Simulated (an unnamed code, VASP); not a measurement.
## EuO: VASP beside the unnamed code

Wanted: the spread between two codes on one cell, functional and k mesh. The cell comes out of the VASP series on this material, whose earlier steps may have relaxed, scaled or displaced it; both programs get it as it stands.

Main program and level: unnamed code; plane waves, with VASP 6.6.1 beside it; relaxation of cell and atoms at PBEsol, DFT+U.

## (1) Starting point

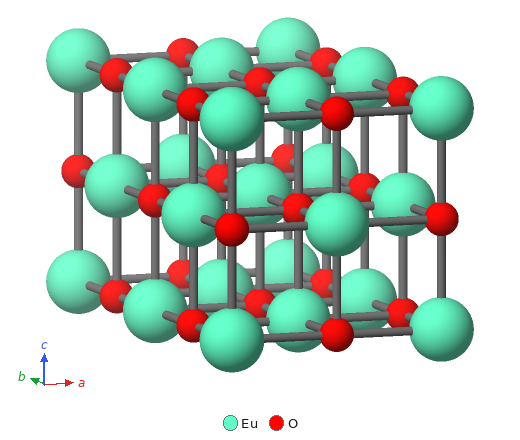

The cell as given, slightly off an axis (europium green, oxygen red). 1×2×1 cells are drawn. This picture shows the conventional cell, with its axes. Some periodic images of atoms are drawn too.

Coordinates:

```cif
data_structure
_symmetry_space_group_name_H-M 'Fm-3m'
_symmetry_Int_Tables_number 225
_cell_length_a 5.0722
_cell_length_b 5.0722
_cell_length_c 5.0722
_cell_angle_alpha 90.000
_cell_angle_beta 90.000
_cell_angle_gamma 90.000
_cell_volume 130.49
loop_
_atom_site_label
_atom_site_type_symbol
_atom_site_symmetry_multiplicity
_atom_site_Wyckoff_symbol
_atom_site_fract_x
_atom_site_fract_y
_atom_site_fract_z
_atom_site_occupancy
Eu1 Eu 4 a 0.00000 0.00000 0.00000 1
O1 O 4 b 0.50000 0.00000 0.00000 1
```

## (2) VASP: relaxation of cell and atoms, PBEsol, DFT+U

The relaxed volume is the usual yardstick between codes: its relative difference is about their pressure difference at one cell divided by the bulk modulus.

Lines of VASP's logs that name or quote its potential files are left out.

INCAR

```
SYSTEM = EuO
PREC = Accurate
ENCUT = 520
EDIFF = 1E-06
NELM = 150
ISMEAR = 1
SIGMA = 0.15
LREAL = .FALSE.
ALGO = Normal
GGA = PS
NBANDS = 23
ISPIN = 2
MAGMOM = 7 0
LDAU = .TRUE.
LDAUTYPE = 2
LDAUL = 3 -1
LDAUU = 6 0
LDAUJ = 0 0
LDAUPRINT = 1
LASPH = .TRUE.
LMAXMIX = 6
AMIX = 0.2
BMIX = 1E-04
AMIX_MAG = 0.8
BMIX_MAG = 1E-04
LORBIT = 11
LWAVE = .FALSE.
LCHARG = .FALSE.
KPAR = 4
IBRION = 2
NSW = 50
ISIF = 3
EDIFFG = -0.006
```

POSCAR

```
EuO
1.0
    0.0000000000      2.5360816400      2.5360816400
    2.5360816400      0.0000000000      2.5360816400
    2.5360816400      2.5360816400      0.0000000000
Eu O
1 1
Direct
    0.0000000000      0.0000000000      0.0000000000
    0.5000000000      0.5000000000      0.5000000000
```

KPOINTS

```
Automatic mesh
0
Gamma
16 16 16
0 0 0
```

PAW data sets: Eu and O (PBE family, release 64).

Started as:

```console
$ mpirun -np 4 vasp_std
```

Numbers of over 12 decimals in the logs are rounded to 6 here.

Log:

```text
[banner, memory and clock lines left out]
running    4 mpi-ranks, on    1 nodes
 distrk:  each k-point on    1 cores,    4 groups
 distr:  one band on    1 cores,    1 groups

 POSCAR found type information on POSCAR EuO
 POSCAR found :  2 types and       2 ions
|                                                                             |
|               ----> ADVICE to this user running VASP <----                  |
|                                                                             |
|     You enforced a specific xc type in the INCAR file but a different       |
|     [... a line on the potential file left out ...]
|     I HOPE YOU KNOW WHAT YOU ARE DOING!                                     |
|                                                                             |

 LDA part: xc-table for (Slater+PW92), standard interpolation
 POSCAR, INCAR and KPOINTS ok, starting setup
 FFT: planning ... GRIDC
 FFT: planning ... GRID_SOFT
 FFT: planning ... GRID
 WAVECAR not read
 entering main loop
       N       E                     dE             d eps       ncg     rms          rms(c)
DAV:   1     0.149189139181E+03    0.14919E+03   -0.88574E+03 18829   0.477E+03
DAV:   2     0.689205796477E+00   -0.14850E+03   -0.12873E+03 18737   0.436E+02
DAV:   3    -0.147002271947E+02   -0.15389E+02   -0.15042E+02 18498   0.106E+02
DAV:   4    -0.169443572330E+02   -0.22441E+01   -0.22257E+01 25471   0.234E+01
DAV:   5    -0.169920089399E+02   -0.47652E-01   -0.47624E-01 19723   0.525E+00    0.314E+01
DAV:   6    -0.218967059774E+02   -0.49047E+01   -0.43189E+00 19980   0.325E+01    0.211E+01
DAV:   7    -0.218702664519E+02    0.26440E-01   -0.10173E+00 21087   0.139E+01    0.164E+01
DAV:   8    -0.217687030111E+02    0.10156E+00   -0.42732E-01 18296   0.151E+01    0.127E+01
DAV:   9    -0.217690498301E+02   -0.34682E-03   -0.90712E-02 25051   0.378E+00    0.834E+00
DAV:  10    -0.217622018244E+02    0.68480E-02   -0.35525E-02 22177   0.328E+00    0.375E+00
DAV:  11    -0.217654774487E+02   -0.32756E-02   -0.97337E-03 19141   0.217E+00    0.237E+00
DAV:  12    -0.217640812522E+02    0.13962E-02   -0.11849E-02 19097   0.222E+00    0.220E-01
DAV:  13    -0.217641111047E+02   -0.29852E-04   -0.62783E-04 24177   0.193E-01    0.328E-01
DAV:  14    -0.217640993189E+02    0.11786E-04   -0.44487E-05 23266   0.103E-01    0.212E-01
DAV:  15    -0.217640869586E+02    0.12360E-04   -0.10651E-05 20230   0.447E-02    0.152E-01
DAV:  16    -0.217640839476E+02    0.30110E-05   -0.49872E-06 20735   0.354E-02    0.516E-02
DAV:  17    -0.217640840910E+02   -0.14347E-06   -0.23320E-06 18335   0.226E-02
   1 F= -.21764084E+02 E0= -.21764990E+02  d E =-.217641E+02  mag=     7.0000
[... from here on, the cycles between the ionic steps are left out ...]
   2 F= -.21764085E+02 E0= -.21764986E+02  d E =-.114912E-05  mag=     7.0000
   3 F= -.21764088E+02 E0= -.21764993E+02  d E =-.365454E-05  mag=     7.0000
   4 F= -.21764088E+02 E0= -.21764992E+02  d E =-.419216E-05  mag=     7.0000
   5 F= -.21764087E+02 E0= -.21764989E+02  d E =-.282945E-05  mag=     7.0000
   6 F= -.21764086E+02 E0= -.21764987E+02  d E =-.154393E-05  mag=     7.0000
   7 F= -.21764085E+02 E0= -.21764987E+02  d E =-.121175E-05  mag=     7.0000
   8 F= -.21764085E+02 E0= -.21764986E+02  d E =-.903831E-06  mag=     7.0000
   9 F= -.21764068E+02 E0= -.21764966E+02  d E =0.166079E-04  mag=     7.0000
 trial-energy change:    0.000017  1 .order    0.000015   -0.000016    0.000047
 step:   0.1478(harm=  0.1478)  dis= 0.00000  next Energy=   -21.764087 (dE=-0.210E-05)
 bond charge predicted
       N       E                     dE             d eps       ncg     rms          rms(c)
DAV:   1    -0.217643197418E+02   -0.25076E-03   -0.19577E-03 19502   0.618E-01    0.496E-01
DAV:   2    -0.217641041801E+02    0.21556E-03   -0.58927E-04 18154   0.498E-01    0.181E-01
DAV:   3    -0.217640799304E+02    0.24250E-04   -0.15097E-04 21565   0.215E-01    0.114E-01
DAV:   4    -0.217640846062E+02   -0.46758E-05   -0.16703E-05 21785   0.347E-02    0.533E-02
DAV:   5    -0.217640834676E+02    0.11386E-05   -0.75272E-07 13143   0.918E-03    0.368E-02
DAV:   6    -0.217640819823E+02    0.14854E-05   -0.41915E-06 18486   0.231E-02    0.415E-02
DAV:   7    -0.217640822431E+02   -0.26084E-06   -0.70036E-06 18966   0.248E-02
  10 F= -.21764082E+02 E0= -.21764983E+02  d E =0.275178E-05  mag=     7.0000
 curvature:  -0.08 expect dE=-0.131E-06 dE for cont linesearch -0.131E-06
 trial: gam= 0.00000 g(F)=  0.394E-59 g(S)=  0.155E-05 ort =-0.711E-05 (trialstep = 0.488E+00)
 search vector abs. value=  0.155E-05
 reached required accuracy - stopping structural energy minimisation
```

OUTCAR, selected parts (step 2):

```text
ion  position               nearest neighbor table
   1  0.000  0.000  0.000-   2 2.54   2 2.54   2 2.54   2 2.54   2 2.54   2 2.54
   2  0.500  0.500  0.500-   1 2.54   1 2.54   1 2.54   1 2.54   1 2.54   1 2.54

  LATTYP: Found a face centered cubic cell.
 ALAT       =     5.0721632800

 Subroutine GETGRP returns: Found 48 space group operations
 (whereof 48 operations were pure point group operations)

The static configuration has the point symmetry O_h .

 Found    145 irreducible k-points:

   k-points           NKPTS =    145   k-points in BZ     NKDIM =    145   number of bands    NBANDS=     23

   dimension x,y,z NGX =    28 NGY =   28 NGZ =   28
   dimension x,y,z NGXF=    56 NGYF=   56 NGZF=   56

   ENCUT  =  520.0 eV  38.22 Ry    6.18 a.u.   6.67  6.67  6.67*2*pi/ulx,y,z

   NELECT =      23.0000    total number of electrons

 k-points in reciprocal lattice and weights: Automatic mesh
   0.00000000  0.00000000  0.00000000       0.000
   0.06250000  0.00000000  0.00000000       0.002
   0.12500000  0.00000000  0.00000000       0.002
   0.18750000  0.00000000  0.00000000       0.002
   0.25000000  0.00000000  0.00000000       0.002
   0.31250000  0.00000000  0.00000000       0.002
   0.37500000  0.00000000  0.00000000       0.002
   0.43750000  0.00000000  0.00000000       0.002
   0.50000000  0.00000000  0.00000000       0.001
[...]
o =  0.9731  v =  0.0000 -0.0000 -0.0000  0.0000 -0.7121 -0.4345 -0.5516  0.0000  0.0000  0.0000  0.0000  0.0000  0.0000  0.0000      0.0000  0.0000  0.0000  0.0000  0.0000  0.0000  0.0000  0.0000  0.0000  0.0000  0.0000  0.0000  0.0000  0.0000
  o =  0.9731  v =  0.0000  0.0000  0.0000  0.0000  0.3435 -0.9007  0.2661  0.0000  0.0000  0.0000  0.0000  0.0000  0.0000  0.0000      0.0000  0.0000  0.0000  0.0000  0.0000  0.0000  0.0000  0.0000  0.0000  0.0000  0.0000  0.0000  0.0000  0.0000

 average (electrostatic) potential at core
       1 -36.4131       2 -71.2246

 E-fermi :   3.7905

 spin component 1
 k-point     1 :       0.0000    0.0000    0.0000
  band No.  band energies     occupation
    ...
      8       0.6078      1.00000
      9       2.9328      1.00000
     10       3.2936      1.00001
     11       3.2936      1.00001
     12       3.2936      1.00001
     13       3.8416      0.22933
     14       3.8416      0.22933
     15       3.8416      0.22933
     16       4.7029     -0.00000
     17       6.5898     -0.00000
    ...

 k-point     2 :       0.0625    0.0000    0.0000
  band No.  band energies     occupation
    ...
      9       2.9345      1.00000
     10       3.2795      1.00001
     11       3.2795      1.00001
     12       3.2940      1.00001
     13       3.7659      0.63646
     14       3.8003      0.44469
     15       3.8003      0.44469
     16       4.9426     -0.00000
     17       6.5841     -0.00000
     18       6.6862     -0.00000
    ...

 k-point     3 :       0.1250    0.0000    0.0000
  band No.  band energies     occupation
    ...
     11       3.2423      1.00000
     12       3.2950      1.00002
     13       3.6308      1.03059
     14       3.6968      0.93080
     15       3.6968      0.93080
     16       5.5287     -0.00000
     17       6.5862     -0.00000
     18       6.9627      0.00000
     19       6.9627      0.00000
     20       9.4708      0.00000
    ...

 k-point     4 :       0.1875    0.0000    0.0000
  band No.  band energies     occupation
    ...
     11       3.1931      1.00000
     12       3.2965      1.00002
     13       3.5049      1.01076
     14       3.5720      1.02954
     15       3.5720      1.02954
     16       6.3137     -0.00000
     17       6.6333     -0.00000
     18       7.3877      0.00000
     19       7.3877      0.00000
     20      10.0276      0.00000
    ...

 k-point     5 :       0.2500    0.0000    0.0000
  band No.  band energies     occupation
    ...
     11       3.1424      1.00000
     12       3.2983      1.00002
     13       3.4079      1.00092
     14       3.4582      1.00375
     15       3.4582      1.00375
     16       6.7316     -0.00000
     17       7.2200      0.00000
     18       7.9172      0.00000
     19       7.9172      0.00000
     20      10.6966      0.00000
    ...

 k-point     6 :       0.3125    0.0000    0.0000
  band No.  band energies     occupation
    ...
     11       3.0973      1.00000
     12       3.3001      1.00002
     13       3.3462      1.00012
     14       3.3702      1.00027
     15       3.3702      1.00027
     16       6.8945      0.00000
     17       8.1439      0.00000
     18       8.4909      0.00000
     19       8.4909      0.00000
     20      11.4215      0.00000
    ...

  Total        0.0046216      0.0046216      0.0046216     -0.0000000     -0.0000000      0.0000000
  in kB        0.2272906      0.2272906      0.2272906     -0.0000000     -0.0000000      0.0000000
  external PRESSURE =       0.2272906 kB  Pullay stress =       0.0000000 kB

  energy-cutoff  :      520.00
  volume of cell :       32.58
      direct lattice vectors                 reciprocal lattice vectors
     0.000000000  2.534925569  2.534925569    -0.197244450  0.197244450  0.197244450
     2.534925569  0.000000000  2.534925569     0.197244450 -0.197244450  0.197244450
     2.534925569  2.534925569 -0.000000000     0.197244450  0.197244450 -0.197244450

 POSITION                                       TOTAL-FORCE (eV/Angst)
 -----------------------------------------------------------------------------------
      2.53493      2.53493     -0.00000         0.000000      0.000000     -0.000000
      2.53493      2.53493      2.53493        -0.000000     -0.000000      0.000000
 -----------------------------------------------------------------------------------
    total drift:                                0.000000      0.000000      0.000000

  FREE ENERGIE OF THE ION-ELECTRON SYSTEM (eV)
  ---------------------------------------------------
  free  energy   TOTEN  =       -21.7640822431 eV

  energy  without entropy=      -21.7667836251  energy(sigma->0) =      -21.76498270

 reached required accuracy - stopping structural energy minimisation

 total charge
# of ion       s       p       d       f       tot
--------------------------------------------------
    1        2.031   5.773   0.339   6.793  14.935
    2        1.551   3.399   0.000   0.000   4.950
--------------------------------------------------
tot          3.582   9.171   0.339   6.793  19.885

 magnetization (x)
# of ion       s       p       d       f       tot
--------------------------------------------------
    1       -0.011  -0.099   0.084   6.754   6.729
    2       -0.006  -0.100   0.000   0.000  -0.105
--------------------------------------------------
tot         -0.017  -0.198   0.084   6.754   6.624

[... 6 further parts left out ...]
```

CONTCAR:

```
EuO
   1.00000000000000
     0.0000000000000000    2.5349255689566874    2.5349255689566874
     2.5349255689566874    0.0000000000000000    2.5349255689566874
     2.5349255689566874    2.5349255689566874   -0.0000000000000000
  Eu              O
     1     1
Direct
     0.0000000000000000    0.0000000000000000    1.0000000000000000
     0.5000000000000000    0.5000000000000000    0.5000000000000000
```

[end of part 1 of 2]

[Lines on the potential files, build, host, timing and source positions are cut from VASP's logs without a mark.]

[Logs are printed without paths, hosts, clocks, repeated set-up lines and the standing remarks that a program may print on its own settings, such as how far it seeks lower states.]

[Hosts, paths, dates, database ids (printed as entryN), source tags and the programs' standing remarks are cut or masked in the printed files.]
